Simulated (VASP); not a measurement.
# LaBi with LDA: from relaxation to properties

Aim: relax LaBi with LDA, compute its properties on that cell and hold them against experiment. The steps: relaxing cell and atoms (LDA), second relaxation, density, ELF and potential (LDA), bands along the symmetry lines (LDA), density of states (LDA), bands along the symmetry lines (LDA + SOC), zone-centre phonons (LDA), volume scan with LDA and fit for LDA. The start is a cell from a database of measured crystal structures.

Method: LDA; plane waves and PAW (La, Bi_d), in the first sound run; inputs show where later runs differ, in VASP 6.6.1.

**What experiment says.**

For LaBi, rock salt (B1) (powder from In-flux crystals, neon medium), “Tuning the electronic and the crystalline structure of LaBi by pressure” (2016, arxiv:1607.03560) gives, by high-pressure synchrotron XRD: bulk modulus (Birch-Murnaghan fit, reference pressure 0) 52 ± 1 GPa [Birch-Murnaghan fit with P0 and V0 held fixed].

The database entry behind the starting cell differs from later determinations by our own check (about 0.2 % short), so it need not match the best structure at ambient conditions.

### Step 1. The structure

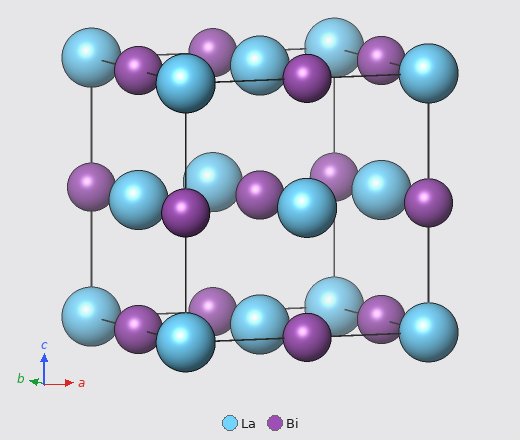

The starting structure, seen slightly off an axis (lanthanum blue, bismuth purple). This picture shows the conventional cell, with its axes. Some periodic images of atoms are drawn too.

Coordinates:

```cif
data_structure
_symmetry_space_group_name_H-M 'P 1'
_symmetry_Int_Tables_number 1
_cell_length_a 4.6422
_cell_length_b 4.6422
_cell_length_c 4.6422
_cell_angle_alpha 60.000
_cell_angle_beta 60.000
_cell_angle_gamma 60.000
_cell_volume 70.74
loop_
_atom_site_label
_atom_site_type_symbol
_atom_site_fract_x
_atom_site_fract_y
_atom_site_fract_z
_atom_site_occupancy
La1 La 0.00000 0.00000 0.00000 1
Bi2 Bi 0.50000 0.50000 0.50000 1
```

### Step 2. Relaxing cell and atoms (LDA)

The start need not lie at this functional's minimum. ISIF = 3 frees volume, shape and positions, and EDIFFG sets the threshold on forces and stress at which the search stops. LDA, the lowest rung, knows the local density alone.

INCAR

```
SYSTEM = LaBi
PREC = Accurate
ENCUT = 400
EDIFF = 1E-06
NELM = 100
ISMEAR = 1
SIGMA = 0.2
LREAL = .FALSE.
ALGO = Normal
GGA = CA
NBANDS = 19
LASPH = .TRUE.
LORBIT = 11
LWAVE = .FALSE.
LCHARG = .FALSE.
KPAR = 2
IBRION = 2
NSW = 60
ISIF = 3
EDIFFG = -0.01
```

POSCAR

```
LaBi
1.0
    0.0000000000      3.2825000000      3.2825000000
    3.2825000000      0.0000000000      3.2825000000
    3.2825000000      3.2825000000      0.0000000000
La Bi
1 1
Direct
    0.0000000000      0.0000000000      0.0000000000
    0.5000000000      0.5000000000      0.5000000000
```

KPOINTS

```
Automatic mesh
0
Gamma
5 5 5
0 0 0
```

The projector-augmented-wave data sets are La and Bi_d (LDA family, release 64).

The run is started by

```bash
> mpirun -np 2 vasp_std
```

The program printed:

```text
[banner, memory and clock lines left out]
running    2 mpi-ranks, on    1 nodes
 distrk:  each k-point on    1 cores,    2 groups
 distr:  one band on    1 cores,    1 groups

 POSCAR found type information on POSCAR LaBi
 POSCAR found :  2 types and       2 ions
 LDA part: xc-table for (Slater(with rela. corr.)+CA(PZ))
 , standard interpolation
 POSCAR, INCAR and KPOINTS ok, starting setup
 FFT: planning ... GRIDC
 FFT: planning ... GRID_SOFT
 FFT: planning ... GRID
 WAVECAR not read
 entering main loop
       N       E                     dE             d eps       ncg     rms          rms(c)
DAV:   1     0.245944885331E+03    0.24594E+03   -0.98498E+03   388   0.158E+03
DAV:   2     0.197403515272E+02   -0.22620E+03   -0.22004E+03   436   0.334E+02
DAV:   3    -0.107421135340E+02   -0.30482E+02   -0.28979E+02   492   0.154E+02
DAV:   4    -0.122986656112E+02   -0.15566E+01   -0.15520E+01   693   0.336E+01
DAV:   5    -0.123720926550E+02   -0.73427E-01   -0.73397E-01   600   0.519E+00    0.289E+00
DAV:   6    -0.122968639250E+02    0.75229E-01   -0.13510E-01   760   0.262E+00    0.164E+00
DAV:   7    -0.122678319133E+02    0.29032E-01   -0.69053E-02   616   0.238E+00    0.389E-01
DAV:   8    -0.122676280796E+02    0.20383E-03   -0.21401E-03   656   0.401E-01    0.163E-01
DAV:   9    -0.122675167948E+02    0.11128E-03   -0.59180E-04   592   0.204E-01    0.186E-02
DAV:  10    -0.122675225818E+02   -0.57869E-05   -0.44620E-05   632   0.630E-02    0.816E-03
DAV:  11    -0.122675244980E+02   -0.19163E-05   -0.90967E-06   552   0.180E-02    0.240E-03
DAV:  12    -0.122675244201E+02    0.77939E-07   -0.55159E-07   392   0.723E-03
   1 F= -.12267524E+02 E0= -.12267023E+02  d E =-.122675E+02
 curvature:   0.00 expect dE= 0.000E+00 dE for cont linesearch  0.000E+00
 trial: gam= 0.00000 g(F)=  0.240E-59 g(S)=  0.304E-01 ort = 0.000E+00 (trialstep = 0.100E+01)
 search vector abs. value=  0.304E-01
 bond charge predicted
       N       E                     dE             d eps       ncg     rms          rms(c)
DAV:   1    -0.128715527548E+02   -0.60403E+00   -0.16768E+01   507   0.492E+01    0.394E+00
DAV:   2    -0.123593023382E+02    0.51225E+00   -0.12902E+00   507   0.159E+01    0.156E+00
DAV:   3    -0.122702811674E+02    0.89021E-01   -0.45094E-01   563   0.795E+00    0.189E-01
DAV:   4    -0.122711592713E+02   -0.87810E-03   -0.20284E-02   612   0.141E+00    0.130E-01
DAV:   5    -0.122715118654E+02   -0.35259E-03   -0.46259E-03   681   0.542E-01    0.597E-02
DAV:   6    -0.122715952624E+02   -0.83397E-04   -0.63406E-04   634   0.203E-01    0.392E-02
DAV:   7    -0.122716331976E+02   -0.37935E-04   -0.28083E-04   711   0.145E-01    0.125E-02
DAV:   8    -0.122716267152E+02    0.64824E-05   -0.74839E-05   589   0.565E-02    0.366E-03
DAV:   9    -0.122716264638E+02    0.25140E-06   -0.45437E-06   613   0.173E-02
   2 F= -.12271626E+02 E0= -.12270510E+02  d E =-.410204E-02
 trial-energy change:   -0.004102  1 .order   -0.003604   -0.030388    0.023179
 step:   0.5809(harm=  0.5673)  dis= 0.00000  next Energy=   -12.276448 (dE=-0.892E-02)
 bond charge predicted
       N       E                     dE             d eps       ncg     rms          rms(c)
DAV:   1    -0.123830145313E+02   -0.11139E+00   -0.30573E+00   526   0.221E+01    0.165E+00
DAV:   2    -0.122910825631E+02    0.91932E-01   -0.23125E-01   552   0.654E+00    0.622E-01
DAV:   3    -0.122764314674E+02    0.14651E-01   -0.69979E-02   568   0.329E+00    0.701E-02
DAV:   4    -0.122764597672E+02   -0.28300E-04   -0.23197E-03   567   0.459E-01    0.587E-02
DAV:   5    -0.122764736916E+02   -0.13924E-04   -0.91538E-04   612   0.268E-01    0.310E-02
DAV:   6    -0.122764039178E+02    0.69774E-04   -0.31329E-04   580   0.145E-01    0.165E-02
DAV:   7    -0.122764130304E+02   -0.91126E-05   -0.10366E-04   701   0.538E-02    0.144E-02
DAV:   8    -0.122764074455E+02    0.55849E-05   -0.36851E-05   626   0.446E-02    0.314E-03
DAV:   9    -0.122764065474E+02    0.89815E-06   -0.81088E-06   514   0.183E-02
   3 F= -.12276407E+02 E0= -.12275475E+02  d E =-.888213E-02
 curvature:  -0.28 expect dE=-0.126E-05 dE for cont linesearch -0.126E-05
 trial: gam=-0.01194 g(F)=  0.104E-58 g(S)=  0.444E-05 ort = 0.367E-03 (trialstep = 0.916E+00)
 search vector abs. value=  0.749E-09
 reached required accuracy - stopping structural energy minimisation
```

Wall time 7.6 s (2 MPI ranks of AMD EPYC 9R45, shared host); peak memory 0.27 GiB.

Lines that name or quote the potential files are left out of all logs, and their timing lines are given in words.

From OUTCAR (step 2):

```text
ion  position               nearest neighbor table
   1  0.000  0.000  0.000-   2 3.28   2 3.28   2 3.28   2 3.28   2 3.28   2 3.28
   2  0.500  0.500  0.500-   1 3.28   1 3.28   1 3.28   1 3.28   1 3.28   1 3.28

  LATTYP: Found a face centered cubic cell.
 ALAT       =     6.5650000000

 Subroutine GETGRP returns: Found 48 space group operations
 (whereof 48 operations were pure point group operations)

The static configuration has the point symmetry O_h .

 Found     10 irreducible k-points:

   k-points           NKPTS =     10   k-points in BZ     NKDIM =     10   number of bands    NBANDS=     19

   dimension x,y,z NGX =    30 NGY =   30 NGZ =   30
   dimension x,y,z NGXF=    60 NGYF=   60 NGZF=   60

   ENCUT  =  400.0 eV  29.40 Ry    5.42 a.u.   7.57  7.57  7.57*2*pi/ulx,y,z

   NELECT =      26.0000    total number of electrons

 k-points in reciprocal lattice and weights: Automatic mesh
   0.00000000  0.00000000  0.00000000       0.008
   0.20000000  0.00000000  0.00000000       0.064
   0.40000000  0.00000000  0.00000000       0.064
   0.20000000  0.20000000  0.00000000       0.048
   0.40000000  0.20000000  0.00000000       0.192
  -0.40000000  0.20000000  0.00000000       0.192
  -0.20000000  0.20000000  0.00000000       0.096
   0.40000000  0.40000000  0.00000000       0.048
  -0.40000000  0.40000000  0.00000000       0.096
  -0.40000000  0.40000000  0.20000000       0.192

 average (electrostatic) potential at core
       1 -97.0576       2-102.7708

 E-fermi :   6.8510

 k-point     1 :       0.0000    0.0000    0.0000
  band No.  band energies     occupation
    ...
      6     -14.6171      2.00000
      7      -9.1741      2.00000
      8      -9.1741      2.00000
      9      -9.1741      2.00000
     10      -3.5664      2.00000
     11       7.2363     -0.02011
     12       7.2363     -0.02011
     13       7.2363     -0.02011
     14       8.2086     -0.00000
     15       8.2086     -0.00000
    ...

 k-point     2 :       0.2000    0.0000    0.0000
  band No.  band energies     occupation
    ...
      9      -9.1591      2.00000
     10      -3.1912      2.00000
     11       5.4988      2.00000
     12       6.2838      2.00045
     13       6.2838      2.00045
     14       8.2212     -0.00000
     15       8.5407     -0.00000
     16       8.5407     -0.00000
     17       8.9666     -0.00000
     18       9.0224     -0.00000
    ...

 k-point     3 :       0.4000    0.0000    0.0000
  band No.  band energies     occupation
    ...
      9      -9.1345      2.00000
     10      -2.5375      2.00000
     11       3.8608      2.00000
     12       5.4134      2.00000
     13       5.4134      2.00000
     14       8.5468     -0.00000
     15       8.8298     -0.00000
     16       8.8298     -0.00000
     17       9.0319     -0.00000
     18       9.0319     -0.00000
    ...

  Total       -0.0078325     -0.0078325     -0.0078325     -0.0000000      0.0000000     -0.0000000
  in kB       -0.1823269     -0.1823269     -0.1823269     -0.0000000      0.0000000     -0.0000000
  external PRESSURE =      -0.1823269 kB  Pullay stress =       0.0000000 kB

  energy-cutoff  :      400.00
  volume of cell :       68.83
      direct lattice vectors                 reciprocal lattice vectors
     0.000000000  3.252696596  3.252696596    -0.153718610  0.153718610  0.153718610
     3.252696596  0.000000000  3.252696596     0.153718610 -0.153718610  0.153718610
     3.252696596  3.252696596 -0.000000000     0.153718610  0.153718610 -0.153718610

 POSITION                                       TOTAL-FORCE (eV/Angst)
 -----------------------------------------------------------------------------------
      0.00000      0.00000      0.00000        -0.000000     -0.000000     -0.000000
      3.25270      3.25270      3.25270         0.000000      0.000000      0.000000
 -----------------------------------------------------------------------------------
    total drift:                                0.000000      0.000000      0.000000

  FREE ENERGIE OF THE ION-ELECTRON SYSTEM (eV)
  ---------------------------------------------------
  free  energy   TOTEN  =       -12.2764065474 eV

  energy  without entropy=      -12.2736104333  energy(sigma->0) =      -12.27547451

 reached required accuracy - stopping structural energy minimisation

 total charge
# of ion       s       p       d       f       tot
--------------------------------------------------
    1        2.030   5.636   0.720   0.137   8.523
    2        1.442   1.753   9.879   0.000  13.074
--------------------------------------------------
tot          3.472   7.389  10.599   0.137  21.597

[... 3 further parts left out ...]
```

The k-mesh is coarse for a metal. The run keeps the 48 symmetry operations of its start, so it cannot find a distortion of lower symmetry.

Step by step:

```tsv
step	energy less that of the first step (eV)	largest force (eV/Å)	pressure (GPa)	volume (Å³)
1	0.0000	0.0000	-1.47	70.74
2	-0.0041	0.0000	1.17	67.47
3	-0.0089	0.0000	-0.02	68.83
```

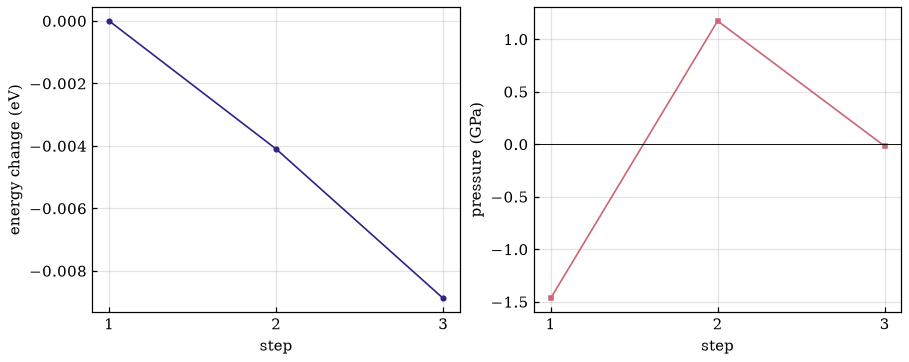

Energy and pressure along the relaxation.

```tsv
conventional cell, symmetrised	before	after	change
a (Å)	6.565	6.505	-0.9 %
b (Å)	6.565	6.505	-0.9 %
c (Å)	6.565	6.505	-0.9 %
volume (Å³/atom)	35.37	34.41	-2.7 %
```

The relaxed structure:

```
La Bi
1.0
     0.00000    3.25270    3.25270
     3.25270    0.00000    3.25270
     3.25270    3.25270    0.00000
La Bi
1 1
Direct
  0.00000 0.00000 0.00000
  0.50000 0.50000 0.50000
```

This step gave:

* electrons: 26
* bands: 19
* irreducible k-points: 10
* symmetry operations: 48
* free energy (TOTEN): -12.28 eV
* energy at zero smearing: -12.28 eV
* Fermi energy: 6.851 eV
* pressure: -0.01823 GPa
* metallic: yes
* SCF cycles over all ionic steps: 30

It ends with forces that vanish by symmetry and a pressure of -0.02 GPa. The volume lies -2.7 % from that of the database's start, which holds the thermal and zero-point expansion of its experiment.

### Step 3. Second relaxation

A relaxation keeps the plane waves of the cell it began with, so it is repeated from the new cell, on a basis made for it.

INCAR is that of step 2.

POSCAR

```
LaBi
1.0
    0.0000000000      3.2526965956      3.2526965956
    3.2526965956      0.0000000000      3.2526965956
    3.2526965956      3.2526965956      0.0000000000
La Bi
1 1
Direct
    0.0000000000      0.0000000000      0.0000000000
    0.5000000000      0.5000000000      0.5000000000
```

KPOINTS is that of step 2.

The run is started by

```bash
> mpirun -np 2 vasp_std
```

The program printed:

```text
[... set-up lines as in an earlier step ...]
 entering main loop
       N       E                     dE             d eps       ncg     rms          rms(c)
DAV:   1     0.251705983272E+03    0.25171E+03   -0.96521E+03   388   0.157E+03
DAV:   2     0.199173734391E+02   -0.23179E+03   -0.22468E+03   452   0.341E+02
DAV:   3    -0.106739724842E+02   -0.30591E+02   -0.29662E+02   487   0.162E+02
DAV:   4    -0.123106162003E+02   -0.16366E+01   -0.16331E+01   691   0.360E+01
DAV:   5    -0.123784955799E+02   -0.67879E-01   -0.67864E-01   605   0.517E+00    0.298E+00
DAV:   6    -0.123056811209E+02    0.72814E-01   -0.13856E-01   760   0.275E+00    0.169E+00
DAV:   7    -0.122761545566E+02    0.29527E-01   -0.63949E-02   605   0.244E+00    0.386E-01
DAV:   8    -0.122758887848E+02    0.26577E-03   -0.19479E-03   669   0.392E-01    0.160E-01
DAV:   9    -0.122757675510E+02    0.12123E-03   -0.62535E-04   584   0.215E-01    0.187E-02
DAV:  10    -0.122757724719E+02   -0.49209E-05   -0.57190E-05   696   0.662E-02    0.737E-03
DAV:  11    -0.122757739258E+02   -0.14539E-05   -0.42415E-06   544   0.126E-02    0.150E-03
DAV:  12    -0.122757739138E+02    0.12011E-07   -0.30166E-07   432   0.615E-03
   1 F= -.12275774E+02 E0= -.12274842E+02  d E =-.122758E+02
 curvature:   0.00 expect dE= 0.000E+00 dE for cont linesearch  0.000E+00
 trial: gam= 0.00000 g(F)=  0.444E-60 g(S)=  0.937E-05 ort = 0.000E+00 (trialstep = 0.100E+01)
 search vector abs. value=  0.937E-05
 reached required accuracy - stopping structural energy minimisation
```

Wall time 3.2 s (2 MPI ranks); peak memory 0.25 GiB.

OUTCAR, selected parts (step 3):

```text
  LATTYP: Found a face centered cubic cell.
 ALAT       =     6.5053931912

The static configuration has the point symmetry O_h .

 Found     10 irreducible k-points:

   ENCUT  =  400.0 eV  29.40 Ry    5.42 a.u.   7.50  7.50  7.50*2*pi/ulx,y,z

   NELECT =      26.0000    total number of electrons

 E-fermi :   6.8510

 k-point     1 :       0.0000    0.0000    0.0000
  band No.  band energies     occupation
    ...
      6     -14.6171      2.00000
      7      -9.1739      2.00000
      8      -9.1739      2.00000
      9      -9.1739      2.00000
     10      -3.5666      2.00000
     11       7.2363     -0.02011
     12       7.2363     -0.02011
     13       7.2363     -0.02011
     14       8.2088     -0.00000
     15       8.2088     -0.00000
    ...

 k-point     2 :       0.2000    0.0000    0.0000
  band No.  band energies     occupation
    ...
      9      -9.1588      2.00000
     10      -3.1913      2.00000
     11       5.4988      2.00000
     12       6.2838      2.00045
     13       6.2838      2.00045
     14       8.2214     -0.00000
     15       8.5409     -0.00000
     16       8.5409     -0.00000
     17       8.9675     -0.00000
     18       9.0232     -0.00000
    ...

  Total       -0.0113767     -0.0113767     -0.0113767      0.0000000      0.0000000     -0.0000000
  in kB       -0.2648284     -0.2648284     -0.2648284      0.0000000      0.0000000     -0.0000000
  external PRESSURE =      -0.2648284 kB  Pullay stress =       0.0000000 kB

  energy-cutoff  :      400.00
  volume of cell :       68.83
      direct lattice vectors                 reciprocal lattice vectors
     0.000000000  3.252696596  3.252696596    -0.153718610  0.153718610  0.153718610
     3.252696596  0.000000000  3.252696596     0.153718610 -0.153718610  0.153718610
     3.252696596  3.252696596  0.000000000     0.153718610  0.153718610 -0.153718610

  FREE ENERGIE OF THE ION-ELECTRON SYSTEM (eV)
  ---------------------------------------------------
  free  energy   TOTEN  =       -12.2757739138 eV

  energy  without entropy=      -12.2729791101  energy(sigma->0) =      -12.27484231

[... 7 parts as in an earlier step ...]

[... 6 further parts left out ...]
```

CONTCAR:

```
LaBi
   1.00000000000000
     0.0000000000000000    3.2526965955999998    3.2526965955999998
     3.2526965955999998    0.0000000000000000    3.2526965955999998
     3.2526965955999998    3.2526965955999998    0.0000000000000000
  La              Bi
     1     1
Direct
     0.0000000000000000    0.0000000000000000    0.0000000000000000
     0.5000000000000000    0.5000000000000000    0.5000000000000000
```

Little changed from the start: no atom moved by 0.005 Å and no cell edge by 0.1 %.

This step gave:

```yaml
energy_at_zero_smearing: -12.27 eV
pressure: -0.02648 GPa
scf_cycles_over_all_ionic_steps: 12
```

It ends with forces that vanish by symmetry and a pressure of -0.03 GPa. The volume moved by under 0.01 %: the run met its threshold at the first step.

[end of part 1 of 5]

[Lines on the potential files, build, host, timing and source positions are cut from VASP's logs without a mark.]

[Logs are printed without paths, hosts, clocks, repeated set-up lines and the standing remarks that a program may print on its own settings, such as how far it seeks lower states.]

[Hosts, paths, dates, database ids (printed as entryN), source tags and the programs' standing remarks are cut or masked in the printed files.]

[A measured line is paired with the nearest computed mode of its activity, which favours agreement.]

[In band tables of VASP the shares of atoms and orbitals are scaled to a sum of 1 inside the atoms' spheres.]
